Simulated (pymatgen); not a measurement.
# TiGe₂ seen with X-rays and with neutrons

TiGe₂, orthorhombic, space group Fddd (No. 70), a = 5.030 Å, b = 8.594 Å and c = 8.864 Å. The two patterns below are simulations from the same structure, for Cu Kα radiation (1.5418 Å) and neutrons of 1.225 Å (without magnetic scattering). The axis d doesn’t depend on the wavelength, so lines of the same planes stand at the same place.

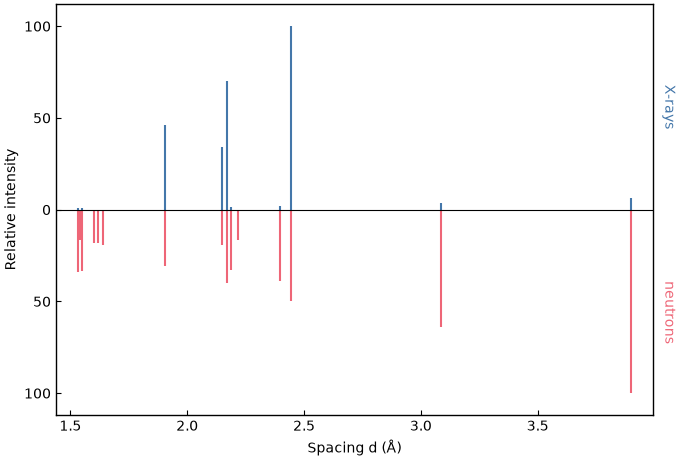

In the range that both cover, (113) (d = 2.443 Å) is the strongest line with X-rays and (111) (d = 3.899 Å) with neutrons. (111) goes from 6 % with X-rays to 100 % with neutrons. (113) goes from 100 % with X-rays to 50 % with neutrons. X-rays scatter from electrons, so Ge with 32 of them outweighs Ti with 22, and the atoms' scattering falls off towards small d. Neutrons scatter from nuclei, without such a fall-off, and with scattering lengths that have nothing to do with the number of electrons: 8.2 fm for Ge and −3.4 fm for Ti. The negative sign of Ti means a phase opposite to that of the other nuclei. Both patterns are scaled to their strongest line in the range shown; lines under about 2 % are missing.

Wall times of the underlying runs (pymatgen, TiGe2), all on 1 thread of Intel Xeon 6975P-C (Granite Rapids), shared host:

| run | wall time |
| --- | --- |
| X-ray powder pattern | 1.7 s |
| neutron powder pattern | 1.3 s |
